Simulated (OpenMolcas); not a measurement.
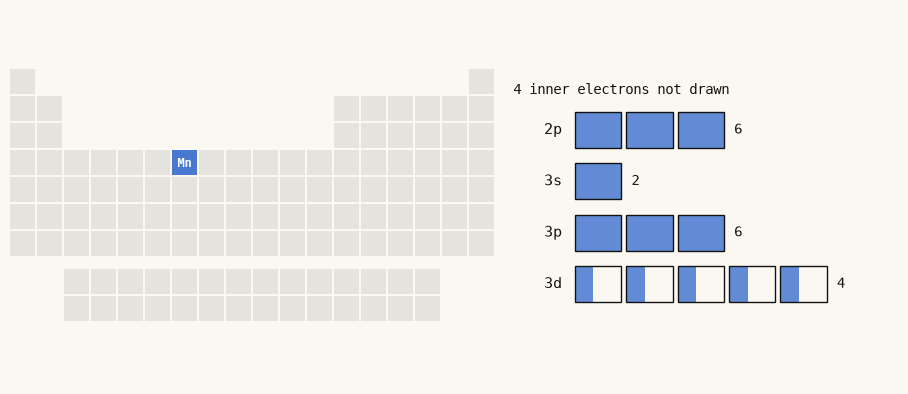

Figure 1. Left, the place of manganese in the periodic table; right, the outer shells of the leading configuration of the lowest level: a box for each of the 2l + 1 orbitals, shaded by the share of the shell that is filled, with the electron count at the right.

# Multiconfigurational calculation, with input and output: Mn³⁺

- system: Mn³⁺.
- method: state-averaged SS-CASPT2, IPEA shift 0.2, imaginary shift 0.1 hartree, closed shells 3s 3p correlated, active space 4 electrons in the shell 3d, basis ANO-RCC-VDZ, DKH2 scalar Hamiltonian, spin-orbit coupling by RASSI with atomic mean-field integrals (OpenMolcas)

## The input
```
&GATEWAY
Coord
1

Mn 0.0 0.0 0.0
Basis=ANO-RCC-VDZ
Group=XYZ
NoMove
AngMom=0.0 0.0 0.0
AMFI
&SEWARD
&RASSCF
FileOrb=start.orb
Symmetry=1
Spin=5
nActEl=4 0 0
Inactive=3 6
Ras2=5 0
CIRoot=5 5 1
SDav=5
CIMx=300
Iter=120 100
PrWF=0.3
OrbListing=Nothing
MaxOrb=0
Atom
>>> COPY $Project.JobIph JOB001
&RASSCF
FileOrb=start.orb
Symmetry=1
Spin=3
nActEl=4 0 0
Inactive=3 6
Ras2=5 0
CIRoot=45 45 1
SDav=45
CIMx=300
Iter=120 100
PrWF=0.3
OrbListing=Nothing
MaxOrb=0
Atom
CIOnly
>>> COPY $Project.JobIph JOB002
&RASSCF
FileOrb=start.orb
Symmetry=1
Spin=1
nActEl=4 0 0
Inactive=3 6
Ras2=5 0
CIRoot=50 50 1
SDav=50
CIMx=300
Iter=120 100
PrWF=0.3
OrbListing=Nothing
MaxOrb=0
Atom
CIOnly
>>> COPY $Project.JobIph JOB003
&RASSI
NrOfJobIphs=3 5 30 22
1 2 3 4 5
1 2 3 4 5 6 7 8 9 10 11 12 13 14 15 16 17 18 19 20 21 22 23 24 25 26 27
28 29 30
1 2 3 4 5 6 7 8 9 10 11 12 13 14 15 16 17 18 19 20 21 22
IphNames
JOB001
JOB002
JOB003
EJob
SpinOrbit
DIPRint=1.0
SOCoupling=1000.0
Subsets=2
MEES
Property=10
'ANGMOM' 1 'ANGMOM' 2 'ANGMOM' 3 'MLTPL  1' 1 'MLTPL  1' 2 'MLTPL  1' 3
'AMFI' 1 'AMFI' 2 'AMFI' 3 'MLTPL  2' 6
SOProperty=3
'ANGMOM' 1 'ANGMOM' 2 'ANGMOM' 3
>>> COPY JOB001 $Project.JobIph
&CASPT2
Multistate=5 1 2 3 4 5
Frozen=2 3
IPEA=0.2
Imaginary=0.1
MaxIter=60
WThr=0.0 0.3 0.05
PrWF=0.5
NoMix
>>> COPY JOB002 $Project.JobIph
&CASPT2
Multistate=30 1 2 3 4 5 6 7 8 9 10 11 12 13 14 15 16 17 18 19 20 21 22
23 24 25 26 27 28 29 30
Frozen=2 3
IPEA=0.2
Imaginary=0.1
MaxIter=60
WThr=0.0 0.3 0.05
PrWF=0.5
NoMix
>>> COPY JOB003 $Project.JobIph
&CASPT2
Multistate=22 1 2 3 4 5 6 7 8 9 10 11 12 13 14 15 16 17 18 19 20 21 22
Frozen=2 3
IPEA=0.2
Imaginary=0.1
MaxIter=60
WThr=0.0 0.3 0.05
PrWF=0.5
NoMix
```

The file start.orb holds starting orbitals from an earlier step. A driver script formed the levels outside the program, from RASSI's spin-orbit matrix and the CASPT2 energies (for multi-state variants, the effective Hamiltonian), averaged over the components of each term or state. The log and the time are those of the CASPT2 step.

Launched with:
```bash
OMP_NUM_THREADS=1 MOLCAS_MEM=2252 MOLCAS_PROJECT=a pymolcas a.inp > a.log  # once for each step of the input, in one work folder
```

## Log (extracts)
```
--- CASPT2 ---
Orbital specifications:
      -----------------------

      Symmetry species                           1   2
                                                ag  au
      Frozen orbitals                            2   3
      Inactive orbitals                          1   3
      Active orbitals                            5   0
      Secondary orbitals                         7   6
      Deleted orbitals                           0   0
      Number of basis functions                 15  12
Type of calculation                        MS-CASPT2
      Fock operator                              state-specific
      IPEA shift                                 0.20
      Real shift                                 0.00
      Imaginary shift                            0.10
      The input orbitals will be transformed to quasi-canonical
Reference energy:       -1155.4029229849
      E2 (Non-variational):      -0.1290925081
      Shift correction:          -0.0000467969
      E2 (Variational):          -0.1291393050
      Total energy:           -1155.5320622899
      Residual norm:              0.0000005428
      Reference weight:           0.97773
      Contributions to the CASPT2 correlation energy
      Active & Virtual Only:         -0.0120368964
      One Inactive Excited:          -0.0392138734
      Two Inactive Excited:          -0.0778417383
Reference energy:       -1155.4029229849
      E2 (Non-variational):      -0.1291305338
      Shift correction:          -0.0000468586
      E2 (Variational):          -0.1291773924
      Total energy:           -1155.5321003773
      Residual norm:              0.0000005797
      Reference weight:           0.97771
      Contributions to the CASPT2 correlation energy
      Active & Virtual Only:         -0.0120366908
      One Inactive Excited:          -0.0392524632
      Two Inactive Excited:          -0.0778413798
::    CASPT2 Root  1     Total energy:  -1155.53206229
::    CASPT2 Root  2     Total energy:  -1155.53210038
::    CASPT2 Root  3     Total energy:  -1155.53211087
::    CASPT2 Root  4     Total energy:  -1155.53207908
::    CASPT2 Root  5     Total energy:  -1155.53209751
::    MS-CASPT2 Root  1     Total energy:  -1155.53211900
::    MS-CASPT2 Root  2     Total energy:  -1155.53211497
::    MS-CASPT2 Root  3     Total energy:  -1155.53209511
::    MS-CASPT2 Root  4     Total energy:  -1155.53206191
::    MS-CASPT2 Root  5     Total energy:  -1155.53205915
--- CASPT2 ---
Orbital specifications:
      -----------------------

      Symmetry species                           1   2
                                                ag  au
      Frozen orbitals                            2   3
      Inactive orbitals                          1   3
      Active orbitals                            5   0
      Secondary orbitals                         7   6
      Deleted orbitals                           0   0
      Number of basis functions                 15  12
Type of calculation                        MS-CASPT2
      Fock operator                              state-specific
      IPEA shift                                 0.20
      Real shift                                 0.00
      Imaginary shift                            0.10
      The input orbitals will be transformed to quasi-canonical
Reference energy:       -1155.2959558864
      E2 (Non-variational):      -0.1230756191
      Shift correction:          -0.0000480804
      E2 (Variational):          -0.1231236995
      Total energy:           -1155.4190795859
      Residual norm:              0.0000008359
      Reference weight:           0.97844
      Contributions to the CASPT2 correlation energy
      Active & Virtual Only:         -0.0141389795
      One Inactive Excited:          -0.0366635646
      Two Inactive Excited:          -0.0722730750
Reference energy:       -1155.2959558864
      E2 (Non-variational):      -0.1230995697
      Shift correction:          -0.0000480595
      E2 (Variational):          -0.1231476292
      Total energy:           -1155.4191035156
      Residual norm:              0.0000008255
      Reference weight:           0.97844
      Contributions to the CASPT2 correlation energy
      Active & Virtual Only:         -0.0141466960
      One Inactive Excited:          -0.0366486949
      Two Inactive Excited:          -0.0723041787
::    CASPT2 Root  1     Total energy:  -1155.41907959
::    CASPT2 Root  2     Total energy:  -1155.41910352
::    CASPT2 Root  3     Total energy:  -1155.41908833
::    CASPT2 Root  4     Total energy:  -1155.41909627
::    CASPT2 Root  5     Total energy:  -1155.41906618
::    CASPT2 Root  6     Total energy:  -1155.41917163
::    CASPT2 Root  7     Total energy:  -1155.41910990
::    CASPT2 Root  8     Total energy:  -1155.41906128
::    CASPT2 Root  9     Total energy:  -1155.41906941
::    CASPT2 Root 10     Total energy:  -1155.41912513
::    CASPT2 Root 11     Total energy:  -1155.41913832
::    CASPT2 Root 12     Total energy:  -1155.43546220
::    CASPT2 Root 13     Total energy:  -1155.43546441
::    CASPT2 Root 14     Total energy:  -1155.43546387
::    CASPT2 Root 15     Total energy:  -1155.42264753
::    CASPT2 Root 16     Total energy:  -1155.42256720
::    CASPT2 Root 17     Total energy:  -1155.42260960
::    CASPT2 Root 18     Total energy:  -1155.42236375
::    CASPT2 Root 19     Total energy:  -1155.42254621
::    CASPT2 Root 20     Total energy:  -1155.42293643
::    CASPT2 Root 21     Total energy:  -1155.42277273
::    CASPT2 Root 22     Total energy:  -1155.40273313
::    CASPT2 Root 23     Total energy:  -1155.40280859
::    CASPT2 Root 24     Total energy:  -1155.40286242
::    CASPT2 Root 25     Total energy:  -1155.40284364
::    CASPT2 Root 26     Total energy:  -1155.40279878
::    CASPT2 Root 27     Total energy:  -1155.40288744
::    CASPT2 Root 28     Total energy:  -1155.40283538
::    CASPT2 Root 29     Total energy:  -1155.40278711
::    CASPT2 Root 30     Total energy:  -1155.40283299
--- CASPT2 ---
Orbital specifications:
      -----------------------

      Symmetry species                           1   2
                                                ag  au
      Frozen orbitals                            2   3
      Inactive orbitals                          1   3
      Active orbitals                            5   0
      Secondary orbitals                         7   6
      Deleted orbitals                           0   0
      Number of basis functions                 15  12
Type of calculation                        MS-CASPT2
      Fock operator                              state-specific
      IPEA shift                                 0.20
      Real shift                                 0.00
      Imaginary shift                            0.10
      The input orbitals will be transformed to quasi-canonical
Reference energy:       -1155.2424723372
      E2 (Non-variational):      -0.1197704746
      Shift correction:          -0.0000465511
      E2 (Variational):          -0.1198170257
      Total energy:           -1155.3622893629
      Residual norm:              0.0000008235
      Reference weight:           0.97916
      Contributions to the CASPT2 correlation energy
      Active & Virtual Only:         -0.0146438420
      One Inactive Excited:          -0.0362161441
      Two Inactive Excited:          -0.0689104884
Reference energy:       -1155.2424723372
      E2 (Non-variational):      -0.1196566156
      Shift correction:          -0.0000463375
      E2 (Variational):          -0.1197029532
      Total energy:           -1155.3621752904
      Residual norm:              0.0000008406
      Reference weight:           0.97921
      Contributions to the CASPT2 correlation energy
      Active & Virtual Only:         -0.0146042090
      One Inactive Excited:          -0.0362078961
      Two Inactive Excited:          -0.0688445105
::    CASPT2 Root  1     Total energy:  -1155.36228936
::    CASPT2 Root  2     Total energy:  -1155.36217529
::    CASPT2 Root  3     Total energy:  -1155.36216456
::    CASPT2 Root  4     Total energy:  -1155.36216704
::    CASPT2 Root  5     Total energy:  -1155.36209331
::    CASPT2 Root  6     Total energy:  -1155.36205175
::    CASPT2 Root  7     Total energy:  -1155.36239282
::    CASPT2 Root  8     Total energy:  -1155.36203233
::    CASPT2 Root  9     Total energy:  -1155.36248739
::    CASPT2 Root 10     Total energy:  -1155.36229097
::    CASPT2 Root 11     Total energy:  -1155.36231632
::    CASPT2 Root 12     Total energy:  -1155.36246913
::    CASPT2 Root 13     Total energy:  -1155.36230730
::    CASPT2 Root 14     Total energy:  -1155.38172192
::    CASPT2 Root 15     Total energy:  -1155.38106958
::    CASPT2 Root 16     Total energy:  -1155.38133682
::    CASPT2 Root 17     Total energy:  -1155.38121068
::    CASPT2 Root 18     Total energy:  -1155.38147975
::    CASPT2 Root 19     Total energy:  -1155.38147469
::    CASPT2 Root 20     Total energy:  -1155.38151730
::    CASPT2 Root 21     Total energy:  -1155.38150437
::    CASPT2 Root 22     Total energy:  -1155.38125561
::    MS-CASPT2 Root  1     Total energy:  -1155.38179224
::    MS-CASPT2 Root  2     Total energy:  -1155.38169716
::    MS-CASPT2 Root  3     Total energy:  -1155.38162430
::    MS-CASPT2 Root  4     Total energy:  -1155.38159507
::    MS-CASPT2 Root  5     Total energy:  -1155.38149436
::    MS-CASPT2 Root  6     Total energy:  -1155.38140116
::    MS-CASPT2 Root  7     Total energy:  -1155.38123181
::    MS-CASPT2 Root  8     Total energy:  -1155.38115725
```

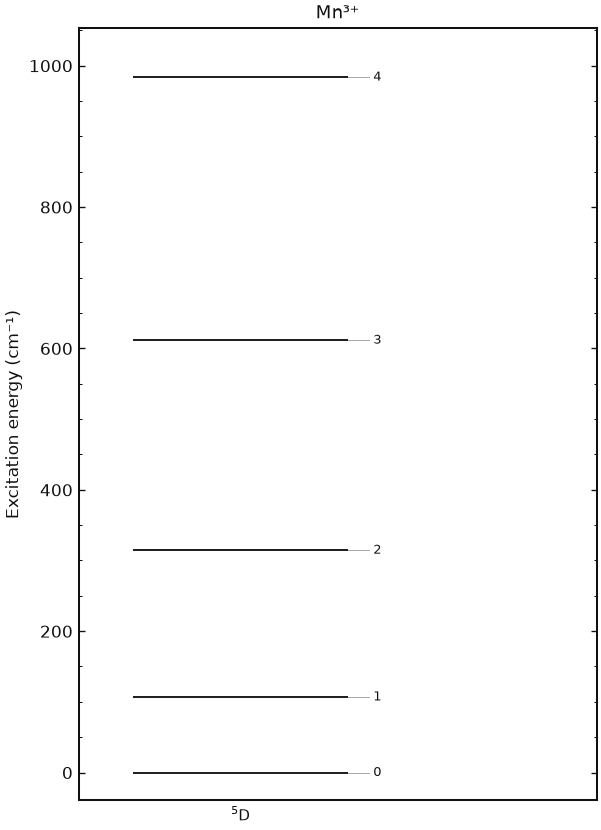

Figure 2. Level diagram of Mn IV (Mn³⁺). The lowest level is 3d⁴ ⁵D₀. The first excited level, 3d⁴ ⁵D₁, lies at 107 cm⁻¹. The ground term spreads over 984 cm⁻¹ in the order J = 0, 1, 2, 3, 4, a normal multiplet. All levels drawn have even parity, so no electric dipole line joins them. The leading LS term holds 100 % of a level on average. Spin-orbit coupling puts the ground level 619 cm⁻¹ below the lowest spin-free term.

```tsv
Configuration	Level	E (cm⁻¹)
3d⁴	⁵D₀	0
3d⁴	⁵D₁	107
3d⁴	⁵D₂	315
3d⁴	⁵D₃	612
3d⁴	⁵D₄	984
```

## Results in brief

- outcome: converged
- lowest level: 3d⁴ ⁵D₀
- first excited level: 3d⁴ ⁵D₁, 107 cm⁻¹ (measured: 99)
- energy of the lowest spin-free term: −1155.53209 hartree
- energy of the lowest spin-orbit level: −1155.53491 hartree
- CASPT2 correlation energy: −0.1292 hartree
- largest spread among components of a term: 143.2 cm⁻¹
- lowest reference weight: 0.972
- hardware: 1 CPU thread, shared host
- wall time: 4.2 s

## Remarks

The components of ¹G, which symmetry makes degenerate, are split by 143 cm⁻¹ in CASPT2, and those of 2 more by over 50 cm⁻¹. This is an artefact; the levels of such states rest on averages and are uncertain by about as much. The run is of multi-state type; this report uses its single-state energies. Caveats: small basis contracted for the neutral atom, rough for a high charge; only configurations of the active space are included; spin-free states above about 38,000 cm⁻¹ are left out of the spin-orbit step.
